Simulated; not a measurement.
**Run report: C2H8OSi, geometry relaxation (part 1 of 3)**

System: C2H8OSi.
Method: RKS PBE0-D4/def2-TZVP.

The geometry is a transition state displaced along its imaginary mode. The reaction was set up to form O2–H5 and to break O2–C3 and C4–H5 (atoms counted from 1 in the order of the input); sticks are drawn by distance alone. Figures and captions count atoms from 1; the log counts them from 0 in places.

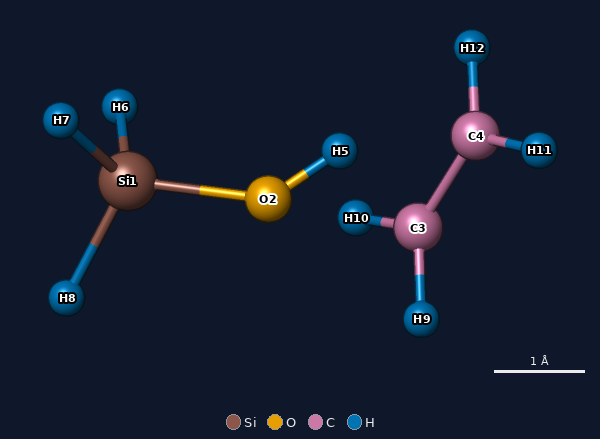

Fig. 1: The structure as given in the input (ball-and-stick view, seen at a tilt; atoms are numbered from 1 in the order of the input). Bond lengths as drawn: C–C 1.32 Å, C–H 1.08 to 1.10 Å, H–O 0.96 Å, H–Si 1.48 to 1.50 Å and O–Si 1.65 Å.

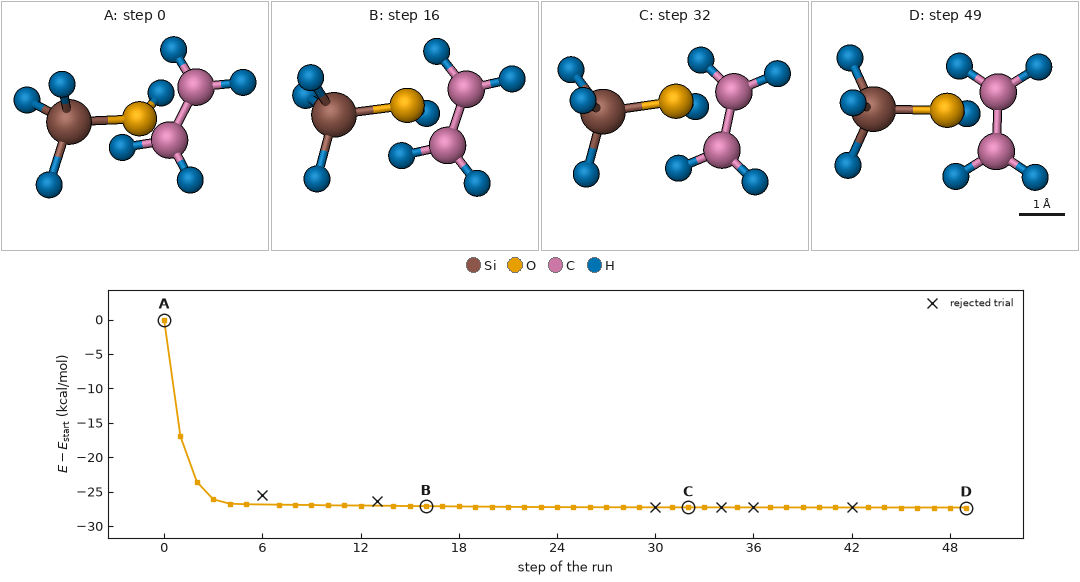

Fig. 2: Frames of the relaxation (ball-and-stick view, seen at a tilt) above the curves, on which the letters mark them (the first geometry is step 0 here and step 1 in the log).

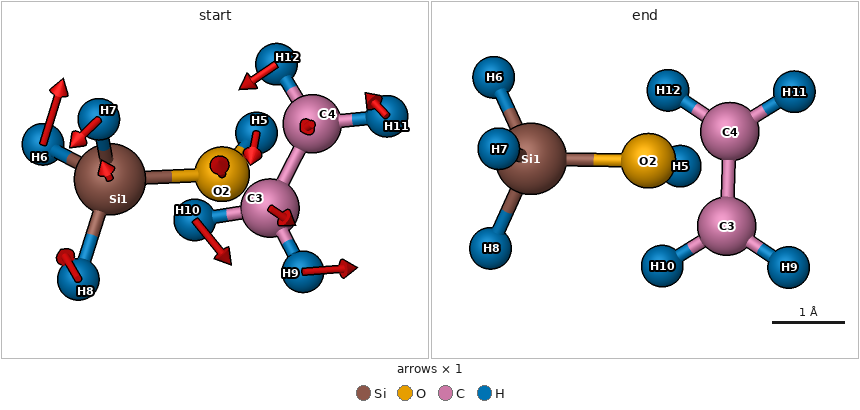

Fig. 3: Before (left) and after (right) the relaxation, at one scale (ball-and-stick view, seen at a tilt). The red arrows give the displacements, at true length. The atom that moves furthest after the best rigid fit is H6 (1.07 Å). By element the largest moves are H 1.07 Å, O 0.75 Å, C 0.52 Å, Si 0.36 Å. Among the contacts that change: C3–H10 1.104 → 1.085 Å, C3–H9 1.093 → 1.085 Å, Si1–H6 1.498 → 1.491 Å, Si1–O2 1.649 → 1.643 Å. Among the angles that change: Si1–O2–H5 133.9° → 116.4°, H9–C3–H10 112.6° → 116.7°, C4–C3–H9 124.3° → 121.7°. Over 49 geometry steps the energy falls by 27.3 kcal/mol. Largest force component: 3 eV/Å at the start, 0.0033 eV/Å at the end. The line search rejected the trial steps at points 6, 13, 30, 34, 36, 42 (counted from 0) and went back. (Atoms are counted from 1 in the order of the input.)

These pictures come from the run below.

**Input file**
```yaml
crystal:
  periodic: [false, false, false]
  atoms:
    - {symbol: Si, position_ang: [0.333244, 0.847804, 1.779267]}
    - {symbol: O, position_ang: [0.787550, 0.295302, 0.293842]}
    - {symbol: C, position_ang: [-0.327773, -1.165500, -0.873169]}
    - {symbol: C, position_ang: [-0.347958, -0.331496, -1.897757]}
    - {symbol: H, position_ang: [0.439291, 0.407990, -0.594000]}
    - {symbol: H, position_ang: [-1.149999, 1.039457, 1.858863]}
    - {symbol: H, position_ang: [1.000493, 2.138747, 2.036053]}
    - {symbol: H, position_ang: [0.686016, -0.106916, 2.887214]}
    - {symbol: H, position_ang: [0.489334, -1.860304, -0.661287]}
    - {symbol: H, position_ang: [-1.103858, -1.172615, -0.088482]}
    - {symbol: H, position_ang: [0.407056, -0.393212, -2.666542]}
    - {symbol: H, position_ang: [-1.213396, 0.300743, -2.074202]}
basis:
  gaussian: {orbitals: def2-TZVP}
hamiltonian: {xc: pbe0, dispersion: d4}
relax: {f_tol: 0.005, max_steps: 200}
```

Launched with:
```bash
dft run in.yaml --threads 4 --pin off --events-out ev --progress --plain --max-ram 9574MiB
```

**What the program printed**
```
Functional definition: PBE0
  name "PBE0"
  cite "Adamo & Barone, J. Chem. Phys. 110, 6158 (1999) doi:10.1063/1.478522"
  cite "Perdew, Burke & Ernzerhof, Phys. Rev. Lett. 77, 3865 (1996) doi:10.1103/PhysRevLett.77.3865"
  parent pbe
  parameter a = 0.25
  parameter kappa = 0.804
  parameter beta = 0.06672455060314922
  exchange = (1 - a)*pbe_x(kappa = kappa, mu = beta*pi^2/3) + a*exact_x
  correlation = pbe_c(beta = beta)
1131 factors; their error is unknown
mean field evaluation 1: about -12113.3965 eV, gradient 6.5e1 eV
mean field evaluation 2: about -12103.3249 eV, gradient 9.6e1 eV
mean field evaluation 4: about -12121.5108 eV, gradient 4.9e0 eV
mean field evaluation 8: about -12121.5651 eV, gradient 1.3e-1 eV
mean field evaluation 16: about -12121.5949 eV, gradient 1.3e-4 eV
mean field -12121.59491428 eV, -445.4603967876 hartree, gradient 3.5e-5 eV, S^2 0.000000; 0 other end points of the search recorded, 0 dependent functions left out
the calculation of the forces begins
reference -12121.59494759 eV, -445.4603980118 hartree; 21, 21 occupied and 157, 157 virtual orbitals, 1131 factors
relax step   1: F+E_penalty+E_count = -12121.76839159 eV  Δ(F+E_penalty+E_count) = +0.000e0 eV  max|allowed force component| = 2.990e0 eV/Å  Δτ_max = 0.0000 Å  (28 SCF iters, accepted)
these checks for a lower state are left out or cut short: starts, cluster_reference, orbital_swaps, neighbouring_geometries, increment
1131 factors; their error is unknown
mean field -12122.34041800 eV, -445.4877935442 hartree, gradient 8.2e-6 eV, S^2 0.000000; 0 other end points of the search recorded, 0 dependent functions left out
[... from here on the field's lines of each further geometry are left out, up to the last ...]
relax step   2: F+E_penalty+E_count = -12122.50479711 eV  Δ(F+E_penalty+E_count) = -7.364e-1 eV  max|allowed force component| = 1.263e0 eV/Å  Δτ_max = 0.1949 Å  (38 SCF iters, accepted)
relax step   3: F+E_penalty+E_count = -12122.78982041 eV  Δ(F+E_penalty+E_count) = -2.850e-1 eV  max|allowed force component| = 7.603e-1 eV/Å  Δτ_max = 0.2000 Å  (29 SCF iters, accepted)
relax step   4: F+E_penalty+E_count = -12122.90026117 eV  Δ(F+E_penalty+E_count) = -1.104e-1 eV  max|allowed force component| = 5.861e-1 eV/Å  Δτ_max = 0.1995 Å  (29 SCF iters, accepted)
relax step   5: F+E_penalty+E_count = -12122.92768814 eV  Δ(F+E_penalty+E_count) = -2.743e-2 eV  max|allowed force component| = 9.160e-2 eV/Å  Δτ_max = 0.2000 Å  (29 SCF iters, accepted)
relax step   6: F+E_penalty+E_count = -12122.93141826 eV  Δ(F+E_penalty+E_count) = -3.730e-3 eV  max|allowed force component| = 9.232e-2 eV/Å  Δτ_max = 0.1080 Å  (30 SCF iters, accepted)
relax step   7: F+E_penalty+E_count = -12122.87546126 eV  Δ(F+E_penalty+E_count) = +5.596e-2 eV  max|allowed force component| = 7.432e-1 eV/Å  Δτ_max = 0.0831 Å  (30 SCF iters, rejected (line search))
relax step   8: F+E_penalty+E_count = -12122.93417595 eV  Δ(F+E_penalty+E_count) = -2.758e-3 eV  max|allowed force component| = 6.466e-2 eV/Å  Δτ_max = 0.0408 Å  (30 SCF iters, accepted)
relax step   9: F+E_penalty+E_count = -12122.93533937 eV  Δ(F+E_penalty+E_count) = -1.163e-3 eV  max|allowed force component| = 1.337e-1 eV/Å  Δτ_max = 0.0976 Å  (30 SCF iters, accepted)
relax step  10: F+E_penalty+E_count = -12122.93605879 eV  Δ(F+E_penalty+E_count) = -7.194e-4 eV  max|allowed force component| = 8.093e-2 eV/Å  Δτ_max = 0.0374 Å  (30 SCF iters, accepted)
relax step  11: F+E_penalty+E_count = -12122.93845265 eV  Δ(F+E_penalty+E_count) = -2.394e-3 eV  max|allowed force component| = 3.250e-2 eV/Å  Δτ_max = 0.0846 Å  (30 SCF iters, accepted)
relax step  12: F+E_penalty+E_count = -12122.93905437 eV  Δ(F+E_penalty+E_count) = -6.017e-4 eV  max|allowed force component| = 3.348e-2 eV/Å  Δτ_max = 0.0337 Å  (31 SCF iters, accepted)
relax step  13: F+E_penalty+E_count = -12122.93936805 eV  Δ(F+E_penalty+E_count) = -3.137e-4 eV  max|allowed force component| = 4.254e-2 eV/Å  Δτ_max = 0.0323 Å  (30 SCF iters, accepted)
relax step  14: F+E_penalty+E_count = -12122.91199003 eV  Δ(F+E_penalty+E_count) = +2.738e-2 eV  max|allowed force component| = 9.560e-1 eV/Å  Δτ_max = 0.1957 Å  (29 SCF iters, rejected (line search))
relax step  15: F+E_penalty+E_count = -12122.94144578 eV  Δ(F+E_penalty+E_count) = -2.078e-3 eV  max|allowed force component| = 2.095e-2 eV/Å  Δτ_max = 0.0757 Å  (29 SCF iters, accepted)
relax step  16: F+E_penalty+E_count = -12122.94276120 eV  Δ(F+E_penalty+E_count) = -1.315e-3 eV  max|allowed force component| = 6.897e-2 eV/Å  Δτ_max = 0.0977 Å  (29 SCF iters, accepted)
relax step  17: F+E_penalty+E_count = -12122.94332100 eV  Δ(F+E_penalty+E_count) = -5.598e-4 eV  max|allowed force component| = 7.825e-2 eV/Å  Δτ_max = 0.0465 Å  (30 SCF iters, accepted)
relax step  18: F+E_penalty+E_count = -12122.94435947 eV  Δ(F+E_penalty+E_count) = -1.038e-3 eV  max|allowed force component| = 8.849e-2 eV/Å  Δτ_max = 0.0668 Å  (30 SCF iters, accepted)
relax step  19: F+E_penalty+E_count = -12122.94530455 eV  Δ(F+E_penalty+E_count) = -9.451e-4 eV  max|allowed force component| = 8.527e-2 eV/Å  Δτ_max = 0.0618 Å  (30 SCF iters, accepted)
relax step  20: F+E_penalty+E_count = -12122.94620738 eV  Δ(F+E_penalty+E_count) = -9.028e-4 eV  max|allowed force component| = 9.648e-2 eV/Å  Δτ_max = 0.0946 Å  (30 SCF iters, accepted)
relax step  21: F+E_penalty+E_count = -12122.94689936 eV  Δ(F+E_penalty+E_count) = -6.920e-4 eV  max|allowed force component| = 7.586e-2 eV/Å  Δτ_max = 0.0254 Å  (30 SCF iters, accepted)
relax step  22: F+E_penalty+E_count = -12122.94778480 eV  Δ(F+E_penalty+E_count) = -8.854e-4 eV  max|allowed force component| = 4.952e-2 eV/Å  Δτ_max = 0.0344 Å  (30 SCF iters, accepted)
relax step  23: F+E_penalty+E_count = -12122.94854937 eV  Δ(F+E_penalty+E_count) = -7.646e-4 eV  max|allowed force component| = 3.061e-2 eV/Å  Δτ_max = 0.0458 Å  (29 SCF iters, accepted)
relax step  24: F+E_penalty+E_count = -12122.94913223 eV  Δ(F+E_penalty+E_count) = -5.829e-4 eV  max|allowed force component| = 5.733e-2 eV/Å  Δτ_max = 0.1021 Å  (29 SCF iters, accepted)
relax step  25: F+E_penalty+E_count = -12122.94954160 eV  Δ(F+E_penalty+E_count) = -4.094e-4 eV  max|allowed force component| = 3.132e-2 eV/Å  Δτ_max = 0.0167 Å  (30 SCF iters, accepted)
relax step  26: F+E_penalty+E_count = -12122.95004615 eV  Δ(F+E_penalty+E_count) = -5.045e-4 eV  max|allowed force component| = 2.293e-2 eV/Å  Δτ_max = 0.0731 Å  (30 SCF iters, accepted)
relax step  27: F+E_penalty+E_count = -12122.95020670 eV  Δ(F+E_penalty+E_count) = -1.606e-4 eV  max|allowed force component| = 4.988e-2 eV/Å  Δτ_max = 0.0974 Å  (30 SCF iters, accepted)
relax step  28: F+E_penalty+E_count = -12122.95044723 eV  Δ(F+E_penalty+E_count) = -2.405e-4 eV  max|allowed force component| = 3.109e-2 eV/Å  Δτ_max = 0.0180 Å  (30 SCF iters, accepted)
relax step  29: F+E_penalty+E_count = -12122.95066521 eV  Δ(F+E_penalty+E_count) = -2.180e-4 eV  max|allowed force component| = 1.268e-2 eV/Å  Δτ_max = 0.0107 Å  (30 SCF iters, accepted)
relax step  30: F+E_penalty+E_count = -12122.95080172 eV  Δ(F+E_penalty+E_count) = -1.365e-4 eV  max|allowed force component| = 1.089e-2 eV/Å  Δτ_max = 0.0345 Å  (30 SCF iters, accepted)
relax step  31: F+E_penalty+E_count = -12122.95036246 eV  Δ(F+E_penalty+E_count) = +4.393e-4 eV  max|allowed force component| = 8.189e-2 eV/Å  Δτ_max = 0.1240 Å  (28 SCF iters, rejected (line search))
relax step  32: F+E_penalty+E_count = -12122.95098718 eV  Δ(F+E_penalty+E_count) = -1.855e-4 eV  max|allowed force component| = 1.640e-2 eV/Å  Δτ_max = 0.0608 Å  (30 SCF iters, accepted)
relax step  33: F+E_penalty+E_count = -12122.95106523 eV  Δ(F+E_penalty+E_count) = -7.805e-5 eV  max|allowed force component| = 2.552e-2 eV/Å  Δτ_max = 0.0414 Å  (30 SCF iters, accepted)
relax step  34: F+E_penalty+E_count = -12122.95116323 eV  Δ(F+E_penalty+E_count) = -9.800e-5 eV  max|allowed force component| = 2.918e-2 eV/Å  Δτ_max = 0.0205 Å  (30 SCF iters, accepted)
relax step  35: F+E_penalty+E_count = -12122.95116277 eV  Δ(F+E_penalty+E_count) = +4.606e-7 eV  max|allowed force component| = 5.566e-2 eV/Å  Δτ_max = 0.0876 Å  (30 SCF iters, rejected (line search))
relax step  36: F+E_penalty+E_count = -12122.95133356 eV  Δ(F+E_penalty+E_count) = -1.703e-4 eV  max|allowed force component| = 2.690e-2 eV/Å  Δτ_max = 0.0437 Å  (30 SCF iters, accepted)
relax step  37: F+E_penalty+E_count = -12122.95111677 eV  Δ(F+E_penalty+E_count) = +2.168e-4 eV  max|allowed force component| = 7.701e-2 eV/Å  Δτ_max = 0.0966 Å  (30 SCF iters, rejected (line search))
relax step  38: F+E_penalty+E_count = -12122.95150534 eV  Δ(F+E_penalty+E_count) = -1.718e-4 eV  max|allowed force component| = 3.111e-2 eV/Å  Δτ_max = 0.0461 Å  (30 SCF iters, accepted)
relax step  39: F+E_penalty+E_count = -12122.95155217 eV  Δ(F+E_penalty+E_count) = -4.683e-5 eV  max|allowed force component| = 4.026e-2 eV/Å  Δτ_max = 0.0359 Å  (29 SCF iters, accepted)
relax step  40: F+E_penalty+E_count = -12122.95162245 eV  Δ(F+E_penalty+E_count) = -7.028e-5 eV  max|allowed force component| = 3.661e-2 eV/Å  Δτ_max = 0.0089 Å  (31 SCF iters, accepted)
relax step  41: F+E_penalty+E_count = -12122.95174214 eV  Δ(F+E_penalty+E_count) = -1.197e-4 eV  max|allowed force component| = 2.020e-2 eV/Å  Δτ_max = 0.0176 Å  (30 SCF iters, accepted)
relax step  42: F+E_penalty+E_count = -12122.95183998 eV  Δ(F+E_penalty+E_count) = -9.784e-5 eV  max|allowed force component| = 1.078e-2 eV/Å  Δτ_max = 0.0386 Å  (29 SCF iters, accepted)
relax step  43: F+E_penalty+E_count = -12122.95162287 eV  Δ(F+E_penalty+E_count) = +2.171e-4 eV  max|allowed force component| = 4.626e-2 eV/Å  Δτ_max = 0.0796 Å  (29 SCF iters, rejected (line search))
relax step  44: F+E_penalty+E_count = -12122.95192391 eV  Δ(F+E_penalty+E_count) = -8.393e-5 eV  max|allowed force component| = 1.175e-2 eV/Å  Δτ_max = 0.0397 Å  (29 SCF iters, accepted)
relax step  45: F+E_penalty+E_count = -12122.95194968 eV  Δ(F+E_penalty+E_count) = -2.577e-5 eV  max|allowed force component| = 1.116e-2 eV/Å  Δτ_max = 0.0238 Å  (31 SCF iters, accepted)
relax step  46: F+E_penalty+E_count = -12122.95197809 eV  Δ(F+E_penalty+E_count) = -2.841e-5 eV  max|allowed force component| = 6.272e-3 eV/Å  Δτ_max = 0.0128 Å  (31 SCF iters, accepted)
relax step  47: F+E_penalty+E_count = -12122.95199913 eV  Δ(F+E_penalty+E_count) = -2.104e-5 eV  max|allowed force component| = 1.000e-2 eV/Å  Δτ_max = 0.0271 Å  (31 SCF iters, accepted)
relax step  48: F+E_penalty+E_count = -12122.95201714 eV  Δ(F+E_penalty+E_count) = -1.801e-5 eV  max|allowed force component| = 6.153e-3 eV/Å  Δτ_max = 0.0275 Å  (29 SCF iters, accepted)
relax step  49: F+E_penalty+E_count = -12122.95201938 eV  Δ(F+E_penalty+E_count) = -2.238e-6 eV  max|allowed force component| = 5.756e-3 eV/Å  Δτ_max = 0.0091 Å  (32 SCF iters, accepted)
the calculation of the forces begins
reference -12122.80146351 eV, -445.5047366540 hartree; 21, 21 occupied and 157, 157 virtual orbitals, 1131 factors
relax step  50: F+E_penalty+E_count = -12122.95202655 eV  Δ(F+E_penalty+E_count) = -7.170e-6 eV  max|allowed force component| = 3.339e-3 eV/Å  Δτ_max = 0.0036 Å  (32 SCF iters, accepted)
1131 factors; their error is unknown
mean field evaluation 384: about -12122.8014 eV, gradient 2.8e-4 eV
mean field -12122.80142935 eV, -445.5047353988 hartree, gradient 6.3e-6 eV, S^2 0.000000; 1 other end points of the search recorded, 0 dependent functions left out
the calculation of the forces begins
reference -12122.80146351 eV, -445.5047366540 hartree; 21, 21 occupied and 157, 157 virtual orbitals, 1131 factors
Total energy: -12122.95206071 eV, -445.5102709990 hartree
Atom 0 at     0.349898     1.205981     1.826470 Å, force     0.000540    -0.000775    -0.002469 eV/Å
Atom 1 at     1.303933     0.741027     0.572666 Å, force    -0.002161     0.001465     0.002072 eV/Å
Atom 2 at    -0.296434    -1.585221    -1.155734 Å, force     0.000359     0.000821    -0.002311 eV/Å
Atom 3 at    -0.612217    -0.487708    -1.829551 Å, force    -0.002223    -0.002191     0.000814 eV/Å
Atom 4 at     0.884815     0.201002    -0.107987 Å, force     0.000006    -0.000687     0.000261 eV/Å
Atom 5 at    -0.819164     2.009145     1.367387 Å, force     0.000981    -0.000154     0.000605 eV/Å
Atom 6 at     1.196611     2.030834     2.719711 Å, force     0.000062    -0.000322    -0.000036 eV/Å
Atom 7 at    -0.181778     0.037901     2.584899 Å, force     0.000351     0.000541    -0.000442 eV/Å
Atom 8 at     0.550673    -2.201930    -1.436611 Å, force     0.000232     0.002253     0.001985 eV/Å
Atom 9 at    -0.876461    -1.914581    -0.299957 Å, force    -0.000615    -0.000187    -0.001696 eV/Å
Atom 10 at    -0.035916    -0.161325    -2.688683 Å, force    -0.000870    -0.000977     0.000157 eV/Å
Atom 11 at    -1.463962     0.124874    -1.552810 Å, force     0.003339     0.000213     0.001059 eV/Å
Dipole moment:    -0.247559    -0.222014    -0.243053 e Å
```

**Trajectory as extended XYZ (Å, eV, eV/Å), 40 of the 50 frames kept, from step=1 to step=50**
```
12
Properties=species:S:1:pos:R:3:forces:R:3 step=1 energy=-12121.76839
Si    0.3332    0.8478    1.7793   -0.1119   0.0445  -0.4182
O     0.7875    0.2953    0.2938    1.7036   0.8824   2.9901
C    -0.3278   -1.1655   -0.8732   -0.8521  -1.6227   0.4346
C    -0.3480   -0.3315   -1.8978   -1.0766  -0.6583  -1.5686
H     0.4393    0.4080   -0.5940   -0.1394   0.6688   0.1070
H    -1.1500    1.0395    1.8589    0.0903   0.0020  -0.0656
H     1.0005    2.1387    2.0361    0.0370   0.1867   0.1629
H     0.6860   -0.1069    2.8872    0.0785   0.0578  -0.4580
H     0.4893   -1.8603   -0.6613   -0.2378   0.1784  -0.3701
H    -1.1039   -1.1726   -0.0885    0.2274   0.0072  -0.6569
H     0.4071   -0.3932   -2.6665    0.1386   0.1659  -0.1302
H    -1.2134    0.3007   -2.0742    0.1422   0.0871  -0.0270
```

Cost: the PBE0-D4/def2-TZVP run behind this (12 atoms in its input) needed 1.9 min on 4 threads of Arm Neoverse V1. The host was shared, so the time is rough. The program was a development build.
